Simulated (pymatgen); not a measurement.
# CaZn₃ seen with X-rays and with neutrons

CaZn₃, cubic, space group Pm3̄m (No. 221), with a = 4.335 Å (computed by DFT). Both patterns were computed from this one structure by kinematic theory, for Mo Kα radiation (0.7107 Å) and neutrons of 1.494 Å (nuclear scattering alone). The axis Q = 4π sin θ/λ doesn’t depend on the wavelength, so lines of the same planes stand at the same place.

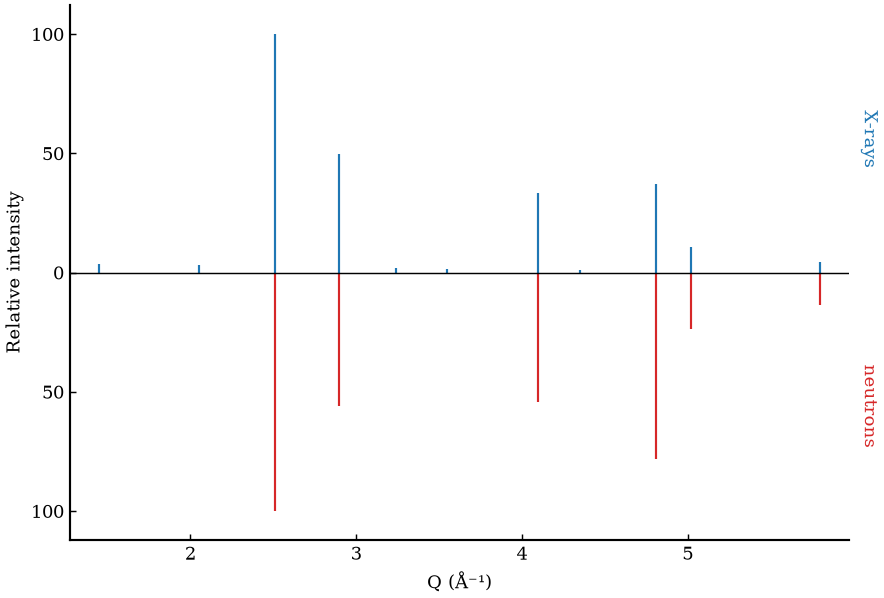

(111), at d = 2.503 Å, is the strongest line with both in the range shown. (311) goes from 37 % with X-rays to 78 % with neutrons. X-rays scatter from electrons, so Zn with 30 of them outweighs Ca with 20, and the atoms' scattering falls off towards high Q. Neutrons scatter from nuclei, without such a fall-off, and with scattering lengths that have nothing to do with the number of electrons: 5.7 fm for Zn and 4.7 fm for Ca. The X-ray pattern was computed with a B factor of 0.4 Å², the neutron pattern with B factors of 0.9 to 1.1 Å². Both patterns are scaled to their strongest line in the range shown; lines under about 1 % are missing. Whether CaZn₃ takes this structure at room conditions isn't tested here.

Measured cost of the runs behind these results (pymatgen, CaZn3), all on 1 thread of Arm Neoverse N1, shared host:

| run | wall time |
| --- | --- |
| X-ray powder pattern | 2 s |
| neutron powder pattern | 2 s |
